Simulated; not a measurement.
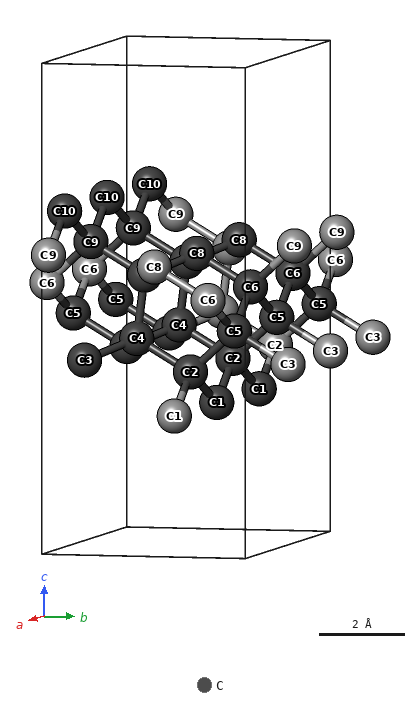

Fig. 1: The input geometry (ball-and-stick view of the 2 × 1 repeat of the cell, with the vacuum cut short, seen slightly off an axis; neighbours outside the cell are drawn fainter; atoms are numbered from 1 in the order of the input). An atom can appear more than once, as a periodic image.

# Geometry relaxation, with input and output: C (part 1 of 2)

The run: geometry relaxation of C (slab, 10 atoms in the cell). Method and program: DFT PBE, scalar-relativistic, plane waves, PAW, PAW set soft_1, no spin polarisation.

The structure derives from an entry of the Crystallography Open Database. The input holds or restrains some coordinates. Forces given for the steps count only the free coordinates. Figures and captions count atoms from 1; the log counts them from 0 in places.

## Input
```yaml
crystal:
  lattice:
    - [2.5115819519, 0.0, 0.0]
    - [-1.255790976, 4.7123390274, 0.0]
    - [0.0, 0.0, 18.7443168209]
  atoms:
    - { symbol: C, position: [0.3634541001, 0.7269082003, 0.3734465261] }
    - { symbol: C, position: [0.8495965748, 0.6991931497, 0.420674617] }
    - { symbol: C, position: [0.1173507978, 0.2347015955, 0.4378311884] }
    - { symbol: C, position: [0.7022252147, 0.4044504294, 0.4592293831] }
    - { symbol: C, position: [0.9699794376, 0.9399588753, 0.4763859545] }
    - { symbol: C, position: [0.4561219123, 0.9122438247, 0.5236140455] }
    - { symbol: C, position: [0.7238761352, 0.4477522705, 0.5407706169] }
    - { symbol: C, position: [0.3087505522, 0.6175011044, 0.5621688116] }
    - { symbol: C, position: [0.5765047751, 0.1530095503, 0.579325383] }
    - { symbol: C, position: [0.0626472498, 0.1252944996, 0.6265534739] }
basis:
  ecutwfc: 420
kpoints:
  mp_grid: { grid: [11, 6, 1] }
hamiltonian:
  xc: pbe
  pseudopotentials: { kind: paw, paw: { folder: soft_1 } }
scf:
  occupations: { method: gaussian, width: 0.05 }
output:
  forces: true
  eigenvalues: true
relax:
  adjacent_minimum: "off"
  f_tol: 0.03
  max_steps: 50
  constraints: [{ sites: [0, 1, 2, 3, 4] }]
efield:
  axis: 3
  dipole_correction: true
  ramp_width: 0.04
```

Machine: 2 threads of Arm Neoverse V1, 24 GiB of memory available, shared host.

Run as:
```bash
dft run input.yaml --threads 2 --pin off --max-ram 6144MiB --backend cpu --events-out ev --progress --plain --runs-dir out
```

## The program's output
```
Warning: crystal.symmetry: narrowed to the stabiliser of the k-point mesh — unitary ops 2 → 1; excluded 1 operation that carries a point of the 11×6×1 mesh (shift [0, 0, 0]) off the mesh (the run samples exactly the mesh kpoints.mp_grid names, as under crystal.symmetry.detect: false, and its converged state has the mesh's symmetry, not the crystal's; ε∞, the Born charges and the force constants of a linear response (`dielectric:` by the response, `phonons.method: dfpt`) are averaged over those of the crystal's operations that the state keeps within a tolerance, where `mesh_tensors`, `unaveraged_element` or `gamma_mean_max_change_ev_ang2` stands beside them; a row that `dielectric.field_direction` solves alone is averaged likewise, with nothing beside; a Γ-centred mesh of equal divisions is mapped onto itself by every operation and keeps the whole group, as does a half-shifted one under kpoints.further_shifts: images)
Engine: dft, aarch64-unknown-linux-gnu
Pseudopotentials: kind: paw
Pseudopotential: C, paw, valence charge 4, recommended cutoff 420 eV (normal), [file]
Functional definition: PBE
  parameter kappa = 0.804
  parameter beta = 0.06672455060314922
  exchange = pbe_x(kappa = kappa, mu = beta*pi^2/3)
  correlation = pbe_c(beta = beta)
Crystal: 10 atoms, lattice volume = 221.847 Å³
Basis set: ecut = 420 eV, 4317 PW (Γ), exchange–correlation on 36×72×256 points (8 copies of the dense FFT grid, shifted against one another)
Bands: 30, of which v1, the nominal top of the filled ones, is band 20 counted from 1 (19 counted from 0)
Symmetry: 1 space group operations
k-points: 34 of 66 (time reversal used)
Non-local potential: C, projectors of the file, l = 0: 2, l = 1: 2, l = 2: 1
PAW form: soft (Blöchl's): semilocal exchange-correlation on the pseudo side does not see the compensation charge
PAW one-centre angular grid: C, 110 points (default); XC on 64 Gauss nodes
Initial density: superposition of atomic densities (neutral atoms: chi_scale 0, normalization atom)
Initial wavefunctions: pseudopotential atomic-orbital guess
Functional: x = pbe(κ = 0.804, μ = 0.2195149727645171), c = pbe(β = 0.06672455060314922)
SCF iter   1: F=—  HF=-2498.493172 eV  |F-HF|=—  |Δ(HF+E_count)|=         —  Δρ=7.04e-2  dr2=8.06e0  ethr=3.10e-3  p=0.000 e·Å  D=4.23e-14 V/Å  ΔV_dip=-0.00 eV  dr2_dipole=5.98e-7  V_vac-E_F(+/−)=8.37/8.37 eV  ⟨swp⟩=7.6  Hψ=5949  notcnv=0  defer=22
efield: sawtooth ramp at fractional position 0.9800 (placed from the atoms, in the widest stretch of the axis that holds none; the zero of the levels goes with the place), width 0.0400; the density the first Hamiltonian is built on has a dipole p = 0.000 e·Å; the dipole correction subtracts the counter field D = 4.23e-14 V/Å, which shifts the + side's vacuum level by -0.00 eV against the − side's; the planar-averaged density in the ramp window peaks in size at 1.6e-7 e/Å³
preconditioner: auto → LDOS  [metal: Δε(μ)=0.011 eV  Ē_g=14.197 eV  σ=0.050 eV  W_gap=0.13  n_scr=30 (ndim 8)  ℏωp=15.8 eV  f_vac=0.605  D(μ)=5.04/eV (n_scr^D=30)  β→1.0]
SCF iter   2: F=—  HF=-2495.924175 eV  |F-HF|=—  |Δ(HF+E_count)|=    2.57e0  Δρ=2.15e-2  dr2=9.62e-1  ethr=3.10e-3  p=0.001 e·Å  D=4.50e-4 V/Å  ΔV_dip=-0.01 eV  dr2_dipole=1.15e-5  V_vac-E_F(+/−)=7.85/7.86 eV  ⟨swp⟩=4.3  Hψ=2882  notcnv=0  defer=158
SCF iter   3: F=—  HF=-2495.879674 eV  |F-HF|=—  |Δ(HF+E_count)|=   4.45e-2  Δρ=7.32e-3  dr2=1.19e-1  ethr=2.40e-3  p=0.000 e·Å  D=1.95e-4 V/Å  ΔV_dip=-0.00 eV  dr2_dipole=2.78e-6  V_vac-E_F(+/−)=7.61/7.61 eV  ⟨swp⟩=2.2  Hψ=1659  notcnv=0  defer=158
SCF iter   4: F=—  HF=-2495.872348 eV  |F-HF|=—  |Δ(HF+E_count)|=   7.33e-3  Δρ=3.02e-3  dr2=3.45e-2  ethr=2.96e-4  p=0.000 e·Å  D=2.53e-4 V/Å  ΔV_dip=-0.00 eV  dr2_dipole=2.11e-5  V_vac-E_F(+/−)=7.45/7.45 eV  ⟨swp⟩=2.5  Hψ=1865  notcnv=0  defer=161
SCF iter   5: F=—  HF=-2495.868822 eV  |F-HF|=—  |Δ(HF+E_count)|=   3.53e-3  Δρ=1.63e-3  dr2=9.80e-3  ethr=8.62e-5  p=-0.000 e·Å  D=-1.64e-5 V/Å  ΔV_dip=0.00 eV  dr2_dipole=3.61e-5  V_vac-E_F(+/−)=7.31/7.31 eV  ⟨swp⟩=2.9  Hψ=1597  notcnv=0  defer=161
SCF iter   6: F=—  HF=-2495.868265 eV  |F-HF|=—  |Δ(HF+E_count)|=   5.57e-4  Δρ=9.08e-4  dr2=3.56e-3  ethr=2.45e-5  p=0.000 e·Å  D=1.07e-4 V/Å  ΔV_dip=-0.00 eV  dr2_dipole=4.91e-5  V_vac-E_F(+/−)=7.24/7.25 eV  ⟨swp⟩=2.4  Hψ=1352  notcnv=0  defer=161
SCF iter   7: F=—  HF=-2495.868030 eV  |F-HF|=—  |Δ(HF+E_count)|=   2.35e-4  Δρ=4.04e-4  dr2=6.19e-4  ethr=8.91e-6  p=-0.000 e·Å  D=-5.34e-5 V/Å  ΔV_dip=0.00 eV  dr2_dipole=1.12e-5  V_vac-E_F(+/−)=7.22/7.22 eV  ⟨swp⟩=1.2  Hψ=898  notcnv=0  defer=161
SCF iter   8: F=—  HF=-2495.867999 eV  |F-HF|=—  |Δ(HF+E_count)|=   3.07e-5  Δρ=1.15e-4  dr2=9.99e-5  ethr=1.55e-6  p=-0.000 e·Å  D=-1.21e-5 V/Å  ΔV_dip=0.00 eV  dr2_dipole=2.86e-9  V_vac-E_F(+/−)=7.22/7.22 eV  ⟨swp⟩=2.5  Hψ=1468  notcnv=0  defer=161
SCF iter   9: F=-2495.868008 eV  HF=-2495.868008 eV  |F-HF|=2.40e-7  |Δ(HF+E_count)|=   8.58e-6  Δρ=3.45e-5  dr2=4.84e-6  ethr=5.63e-8  p=-0.000 e·Å  D=-5.95e-6 V/Å  ΔV_dip=0.00 eV  dr2_dipole=3.40e-9  V_vac-E_F(+/−)=7.23/7.23 eV  ⟨swp⟩=18.1  Hψ=7400  notcnv=0
SCF 1 converged in 9 iterations: F = -2495.868008 eV  dr2 = 4.84e-6
  greatest PAW one-centre occupation: 0.707 electrons in one spin orbital (limit 2), on the C atom at site 0 (counted from 0), in its partial waves of l = 0
relax step   1: F+E_penalty+E_count = -2495.86800758 eV  Δ(F+E_penalty+E_count) = +0.000e0 eV  max|allowed force component| = 3.536e0 eV/Å  Δτ_max = 0.0000 Å  (9 SCF iters, dr2 threshold 2.25e-5 eV, accepted)
Initial density: handed on by an earlier stage of this run
Initial wavefunctions: those handed on with the density
iter 1 solved again at ethr=9.49e-4 eV; its pass at ethr=3.10e-3 eV (dr2=3.79e-1 eV) is discarded
SCF iter   1: F=—  HF=-2496.307971 eV  |F-HF|=—  |Δ(HF+E_count)|=         —  Δρ=1.27e-2  dr2=3.50e-1  ethr=9.49e-4  p=-0.000 e·Å  D=-5.92e-6 V/Å  ΔV_dip=0.00 eV  dr2_dipole=3.13e-2  V_vac-E_F(+/−)=7.22/7.22 eV  ⟨swp⟩=1.0  Hψ=4140  notcnv=0  defer=155
efield: sawtooth ramp at fractional position 0.9800 (handed on by an earlier solve), width 0.0400; the density the first Hamiltonian is built on has a dipole p = -0.000 e·Å; the dipole correction subtracts the counter field D = -5.92e-6 V/Å, which shifts the + side's vacuum level by +0.00 eV against the − side's; the planar-averaged density in the ramp window peaks in size at 4.4e-7 e/Å³
preconditioner: auto → LDOS  [metal: Δε(μ)=0.005 eV  Ē_g=13.965 eV  σ=0.050 eV  W_gap=0.05  n_scr=30 (ndim 8)  ℏωp=15.8 eV  f_vac=0.613  D(μ)=7.63/eV (n_scr^D=40)  β→1.0]
SCF iter   2: F=—  HF=-2496.318790 eV  |F-HF|=—  |Δ(HF+E_count)|=   1.08e-2  Δρ=1.36e-2  dr2=5.59e-1  ethr=8.75e-4  p=0.005 e·Å  D=4.09e-3 V/Å  ΔV_dip=-0.08 eV  dr2_dipole=9.24e-2  V_vac-E_F(+/−)=7.13/7.20 eV  ⟨swp⟩=3.3  Hψ=1766  notcnv=0  defer=155
SCF iter   3: F=—  HF=-2496.252753 eV  |F-HF|=—  |Δ(HF+E_count)|=   6.60e-2  Δρ=2.05e-3  dr2=5.18e-2  ethr=8.75e-4  p=0.005 e·Å  D=4.43e-3 V/Å  ΔV_dip=-0.08 eV  dr2_dipole=1.89e-2  V_vac-E_F(+/−)=7.14/7.22 eV  ⟨swp⟩=2.1  Hψ=1160  notcnv=0  defer=155
SCF iter   4: F=—  HF=-2496.252980 eV  |F-HF|=—  |Δ(HF+E_count)|=   2.28e-4  Δρ=1.50e-3  dr2=9.20e-3  ethr=1.30e-4  p=0.010 e·Å  D=7.97e-3 V/Å  ΔV_dip=-0.15 eV  dr2_dipole=1.94e-3  V_vac-E_F(+/−)=7.09/7.24 eV  ⟨swp⟩=1.7  Hψ=1322  notcnv=0  defer=156
SCF iter   5: F=—  HF=-2496.252316 eV  |F-HF|=—  |Δ(HF+E_count)|=   6.64e-4  Δρ=5.72e-4  dr2=2.46e-3  ethr=2.30e-5  p=0.011 e·Å  D=9.12e-3 V/Å  ΔV_dip=-0.17 eV  dr2_dipole=8.58e-4  V_vac-E_F(+/−)=7.07/7.24 eV  ⟨swp⟩=1.6  Hψ=1117  notcnv=0  defer=156
SCF iter   6: F=—  HF=-2496.252332 eV  |F-HF|=—  |Δ(HF+E_count)|=   1.60e-5  Δρ=2.37e-4  dr2=1.75e-4  ethr=6.15e-6  p=0.013 e·Å  D=1.07e-2 V/Å  ΔV_dip=-0.20 eV  dr2_dipole=9.13e-6  V_vac-E_F(+/−)=7.04/7.24 eV  ⟨swp⟩=1.1  Hψ=948  notcnv=0  defer=156
SCF iter   7: F=-2496.252351 eV  HF=-2496.252360 eV  |F-HF|=9.10e-6  |Δ(HF+E_count)|=   2.75e-5  Δρ=9.06e-5  dr2=2.97e-5  ethr=2.50e-7  p=0.014 e·Å  D=1.11e-2 V/Å  ΔV_dip=-0.21 eV  dr2_dipole=1.67e-8  V_vac-E_F(+/−)=7.04/7.25 eV  ⟨swp⟩=15.1  Hψ=6935  notcnv=0
SCF 2 converged in 7 iterations: F = -2496.252351 eV  dr2 = 2.97e-5
[... from here on the iterations of each SCF are left out, up to the last one ...]
relax step   2: F+E_penalty+E_count = -2496.25235054 eV  Δ(F+E_penalty+E_count) = -3.843e-1 eV  max|allowed force component| = 1.839e0 eV/Å  Δτ_max = 0.0980 Å  (7 SCF iters, dr2 threshold 1.00e-4 eV, accepted)
efield: sawtooth ramp at fractional position 0.9800 (handed on by an earlier solve), width 0.0400; the density the first Hamiltonian is built on has a dipole p = 0.014 e·Å; the dipole correction subtracts the counter field D = 1.11e-2 V/Å, which shifts the + side's vacuum level by -0.21 eV against the − side's; the planar-averaged density in the ramp window peaks in size at 5.0e-7 e/Å³
preconditioner: auto → LDOS  [metal: Δε(μ)=0.013 eV  Ē_g=13.950 eV  σ=0.050 eV  W_gap=0.15  n_scr=30 (ndim 8)  ℏωp=15.8 eV  f_vac=0.612  D(μ)=5.85/eV (n_scr^D=34)  β→1.0]
SCF 3 converged in 9 iterations: F = -2496.510195 eV  dr2 = 1.86e-5
relax step   3: F+E_penalty+E_count = -2496.51019473 eV  Δ(F+E_penalty+E_count) = -2.578e-1 eV  max|allowed force component| = 6.125e-1 eV/Å  Δτ_max = 0.1992 Å  (9 SCF iters, dr2 threshold 1.00e-4 eV, accepted)
efield: sawtooth ramp at fractional position 0.9800 (handed on by an earlier solve), width 0.0400; the density the first Hamiltonian is built on has a dipole p = 0.044 e·Å; the dipole correction subtracts the counter field D = 3.56e-2 V/Å, which shifts the + side's vacuum level by -0.67 eV against the − side's; the planar-averaged density in the ramp window peaks in size at 4.1e-7 e/Å³
preconditioner: auto → LDOS  [metal: Δε(μ)=0.033 eV  Ē_g=13.977 eV  σ=0.050 eV  W_gap=0.36  n_scr=30 (ndim 8)  ℏωp=15.8 eV  f_vac=0.617  D(μ)=4.46/eV (n_scr^D=28)  β→1.0]
SCF 4 converged in 8 iterations: F = -2496.536159 eV  dr2 = 1.84e-5
relax step   4: F+E_penalty+E_count = -2496.53615922 eV  Δ(F+E_penalty+E_count) = -2.596e-2 eV  max|allowed force component| = 7.538e-1 eV/Å  Δτ_max = 0.1227 Å  (8 SCF iters, dr2 threshold 4.16e-5 eV, accepted)
efield: sawtooth ramp at fractional position 0.9800 (handed on by an earlier solve), width 0.0400; the density the first Hamiltonian is built on has a dipole p = 0.058 e·Å; the dipole correction subtracts the counter field D = 4.69e-2 V/Å, which shifts the + side's vacuum level by -0.88 eV against the − side's; the planar-averaged density in the ramp window peaks in size at 1.8e-7 e/Å³
preconditioner: auto → LDOS  [metal: Δε(μ)=0.017 eV  Ē_g=13.949 eV  σ=0.050 eV  W_gap=0.19  n_scr=30 (ndim 8)  ℏωp=15.8 eV  f_vac=0.616  D(μ)=7.26/eV (n_scr^D=40)  β→1.0]
SCF 5 converged in 6 iterations: F = -2496.557871 eV  dr2 = 1.23e-5
relax step   5: F+E_penalty+E_count = -2496.55787142 eV  Δ(F+E_penalty+E_count) = -2.171e-2 eV  max|allowed force component| = 3.630e-1 eV/Å  Δτ_max = 0.0215 Å  (6 SCF iters, dr2 threshold 6.30e-5 eV, accepted)
efield: sawtooth ramp at fractional position 0.9800 (handed on by an earlier solve), width 0.0400; the density the first Hamiltonian is built on has a dipole p = 0.053 e·Å; the dipole correction subtracts the counter field D = 4.36e-2 V/Å, which shifts the + side's vacuum level by -0.82 eV against the − side's; the planar-averaged density in the ramp window peaks in size at 4.8e-7 e/Å³
preconditioner: auto → LDOS  [metal: Δε(μ)=0.008 eV  Ē_g=13.914 eV  σ=0.050 eV  W_gap=0.09  n_scr=30 (ndim 8)  ℏωp=15.8 eV  f_vac=0.616  D(μ)=5.46/eV (n_scr^D=30)  β→1.0]
SCF 6 converged in 7 iterations: F = -2496.561413 eV  dr2 = 1.17e-5
relax step   6: F+E_penalty+E_count = -2496.56141254 eV  Δ(F+E_penalty+E_count) = -3.541e-3 eV  max|allowed force component| = 5.267e-1 eV/Å  Δτ_max = 0.0907 Å  (7 SCF iters, dr2 threshold 3.05e-5 eV, accepted)
efield: sawtooth ramp at fractional position 0.9800 (handed on by an earlier solve), width 0.0400; the density the first Hamiltonian is built on has a dipole p = 0.058 e·Å; the dipole correction subtracts the counter field D = 4.77e-2 V/Å, which shifts the + side's vacuum level by -0.89 eV against the − side's; the planar-averaged density in the ramp window peaks in size at 5.7e-7 e/Å³
preconditioner: auto → LDOS  [metal: Δε(μ)=0.007 eV  Ē_g=13.955 eV  σ=0.050 eV  W_gap=0.08  n_scr=30 (ndim 8)  ℏωp=15.8 eV  f_vac=0.617  D(μ)=6.44/eV (n_scr^D=34)  β→1.0]
SCF 7 converged in 8 iterations: F = -2496.583757 eV  dr2 = 1.38e-5
relax step   7: F+E_penalty+E_count = -2496.58375686 eV  Δ(F+E_penalty+E_count) = -2.234e-2 eV  max|allowed force component| = 3.549e-1 eV/Å  Δτ_max = 0.0361 Å  (8 SCF iters, dr2 threshold 6.43e-5 eV, accepted)
efield: sawtooth ramp at fractional position 0.9800 (handed on by an earlier solve), width 0.0400; the density the first Hamiltonian is built on has a dipole p = 0.062 e·Å; the dipole correction subtracts the counter field D = 5.06e-2 V/Å, which shifts the + side's vacuum level by -0.95 eV against the − side's; the planar-averaged density in the ramp window peaks in size at 4.4e-7 e/Å³
preconditioner: auto → LDOS  [metal: Δε(μ)=0.008 eV  Ē_g=13.998 eV  σ=0.050 eV  W_gap=0.09  n_scr=30 (ndim 8)  ℏωp=15.8 eV  f_vac=0.619  D(μ)=6.68/eV (n_scr^D=34)  β→1.0]
SCF 8 converged in 7 iterations: F = -2496.592525 eV  dr2 = 2.38e-5
relax step   8: F+E_penalty+E_count = -2496.59252537 eV  Δ(F+E_penalty+E_count) = -8.769e-3 eV  max|allowed force component| = 2.125e-1 eV/Å  Δτ_max = 0.0395 Å  (7 SCF iters, dr2 threshold 5.72e-5 eV, accepted)
efield: sawtooth ramp at fractional position 0.9800 (handed on by an earlier solve), width 0.0400; the density the first Hamiltonian is built on has a dipole p = 0.067 e·Å; the dipole correction subtracts the counter field D = 5.48e-2 V/Å, which shifts the + side's vacuum level by -1.03 eV against the − side's; the planar-averaged density in the ramp window peaks in size at 5.2e-7 e/Å³
preconditioner: auto → LDOS  [metal: Δε(μ)=0.007 eV  Ē_g=14.028 eV  σ=0.050 eV  W_gap=0.08  n_scr=30 (ndim 8)  ℏωp=15.8 eV  f_vac=0.621  D(μ)=6.62/eV (n_scr^D=34)  β→1.0]
SCF 9 converged in 8 iterations: F = -2496.598433 eV  dr2 = 6.87e-6
relax step   9: F+E_penalty+E_count = -2496.59843277 eV  Δ(F+E_penalty+E_count) = -5.907e-3 eV  max|allowed force component| = 9.915e-2 eV/Å  Δτ_max = 0.0655 Å  (8 SCF iters, dr2 threshold 1.62e-5 eV, accepted)
efield: sawtooth ramp at fractional position 0.9800 (handed on by an earlier solve), width 0.0400; the density the first Hamiltonian is built on has a dipole p = 0.077 e·Å; the dipole correction subtracts the counter field D = 6.27e-2 V/Å, which shifts the + side's vacuum level by -1.17 eV against the − side's; the planar-averaged density in the ramp window peaks in size at 3.4e-7 e/Å³
preconditioner: auto → LDOS  [metal: Δε(μ)=0.013 eV  Ē_g=14.003 eV  σ=0.050 eV  W_gap=0.15  n_scr=30 (ndim 8)  ℏωp=15.8 eV  f_vac=0.621  D(μ)=6.30/eV (n_scr^D=34)  β→1.0]
SCF 10 converged in 8 iterations: F = -2496.599267 eV  dr2 = 2.71e-7
relax step  10: F+E_penalty+E_count = -2496.59926747 eV  Δ(F+E_penalty+E_count) = -8.347e-4 eV  max|allowed force component| = 4.099e-2 eV/Å  Δτ_max = 0.0179 Å  (8 SCF iters, dr2 threshold 2.14e-6 eV, accepted)
efield: sawtooth ramp at fractional position 0.9800 (handed on by an earlier solve), width 0.0400; the density the first Hamiltonian is built on has a dipole p = 0.080 e·Å; the dipole correction subtracts the counter field D = 6.50e-2 V/Å, which shifts the + side's vacuum level by -1.22 eV against the − side's; the planar-averaged density in the ramp window peaks in size at 1.2e-7 e/Å³
preconditioner: auto → LDOS  [metal: Δε(μ)=0.019 eV  Ē_g=14.002 eV  σ=0.050 eV  W_gap=0.21  n_scr=30 (ndim 8)  ℏωp=15.8 eV  f_vac=0.621  D(μ)=6.12/eV (n_scr^D=34)  β→1.0]
SCF 11 converged in 8 iterations: F = -2496.599309 eV  dr2 = 3.41e-8
relax step  11: F+E_penalty+E_count = -2496.59930854 eV  Δ(F+E_penalty+E_count) = -4.107e-5 eV  max|allowed force component| = 4.266e-2 eV/Å  Δτ_max = 0.0068 Å  (8 SCF iters, accepted)
SCF iter   1: F=—  HF=-2496.599255 eV  |F-HF|=—  |Δ(HF+E_count)|=         —  Δρ=2.44e-4  dr2=1.20e-4  ethr=5.34e-6  p=0.081 e·Å  D=6.57e-2 V/Å  ΔV_dip=-1.23 eV  dr2_dipole=1.06e-5  V_vac-E_F(+/−)=6.03/7.27 eV  ⟨swp⟩=2.7  Hψ=2290  notcnv=0  defer=5
efield: sawtooth ramp at fractional position 0.9800 (handed on by an earlier solve), width 0.0400; the density the first Hamiltonian is built on has a dipole p = 0.081 e·Å; the dipole correction subtracts the counter field D = 6.57e-2 V/Å, which shifts the + side's vacuum level by -1.23 eV against the − side's; the planar-averaged density in the ramp window peaks in size at 1.3e-7 e/Å³
preconditioner: auto → LDOS  [metal: Δε(μ)=0.018 eV  Ē_g=13.999 eV  σ=0.050 eV  W_gap=0.20  n_scr=30 (ndim 8)  ℏωp=15.8 eV  f_vac=0.621  D(μ)=6.01/eV (n_scr^D=34)  β→1.0]
SCF iter   2: F=—  HF=-2496.599235 eV  |F-HF|=—  |Δ(HF+E_count)|=   1.97e-5  Δρ=1.30e-4  dr2=7.80e-5  ethr=3.00e-7  p=0.080 e·Å  D=6.56e-2 V/Å  ΔV_dip=-1.23 eV  dr2_dipole=1.37e-5  V_vac-E_F(+/−)=6.04/7.27 eV  ⟨swp⟩=2.3  Hψ=2015  notcnv=0  defer=46
SCF iter   3: F=—  HF=-2496.599357 eV  |F-HF|=—  |Δ(HF+E_count)|=   1.22e-4  Δρ=4.95e-5  dr2=1.27e-5  ethr=1.95e-7  p=0.080 e·Å  D=6.56e-2 V/Å  ΔV_dip=-1.23 eV  dr2_dipole=1.73e-6  V_vac-E_F(+/−)=6.04/7.27 eV  ⟨swp⟩=2.4  Hψ=1241  notcnv=0  defer=46
SCF iter   4: F=—  HF=-2496.599358 eV  |F-HF|=—  |Δ(HF+E_count)|=   1.23e-6  Δρ=4.02e-5  dr2=1.13e-5  ethr=3.18e-8  p=0.080 e·Å  D=6.56e-2 V/Å  ΔV_dip=-1.23 eV  dr2_dipole=2.46e-6  V_vac-E_F(+/−)=6.04/7.27 eV  ⟨swp⟩=2.0  Hψ=1283  notcnv=0  defer=46
SCF iter   5: F=—  HF=-2496.599358 eV  |F-HF|=—  |Δ(HF+E_count)|=   4.64e-7  Δρ=1.83e-5  dr2=1.45e-6  ethr=2.82e-8  p=0.080 e·Å  D=6.55e-2 V/Å  ΔV_dip=-1.23 eV  dr2_dipole=1.28e-7  V_vac-E_F(+/−)=6.04/7.27 eV  ⟨swp⟩=1.0  Hψ=864  notcnv=0  defer=46
SCF iter   6: F=—  HF=-2496.599358 eV  |F-HF|=—  |Δ(HF+E_count)|=   2.26e-7  Δρ=8.09e-6  dr2=1.75e-7  ethr=3.62e-9  p=0.080 e·Å  D=6.55e-2 V/Å  ΔV_dip=-1.23 eV  dr2_dipole=8.37e-9  V_vac-E_F(+/−)=6.04/7.27 eV  ⟨swp⟩=2.4  Hψ=1321  notcnv=0  defer=46
SCF iter   7: F=-2496.599358 eV  HF=-2496.599358 eV  |F-HF|=5.82e-8  |Δ(HF+E_count)|=   1.05e-7  Δρ=3.71e-6  dr2=3.44e-8  ethr=2.50e-10  p=0.080 e·Å  D=6.55e-2 V/Å  ΔV_dip=-1.23 eV  dr2_dipole=1.34e-10  V_vac-E_F(+/−)=6.04/7.27 eV  ⟨swp⟩=11.2  Hψ=5276  notcnv=0
SCF 12 converged in 7 iterations: F = -2496.599358 eV  dr2 = 3.44e-8
relax step  12: F+E_penalty+E_count = -2496.59935798 eV  Δ(F+E_penalty+E_count) = -4.944e-5 eV  max|allowed force component| = 3.858e-3 eV/Å  Δτ_max = 0.0025 Å  (7 SCF iters, accepted)
```
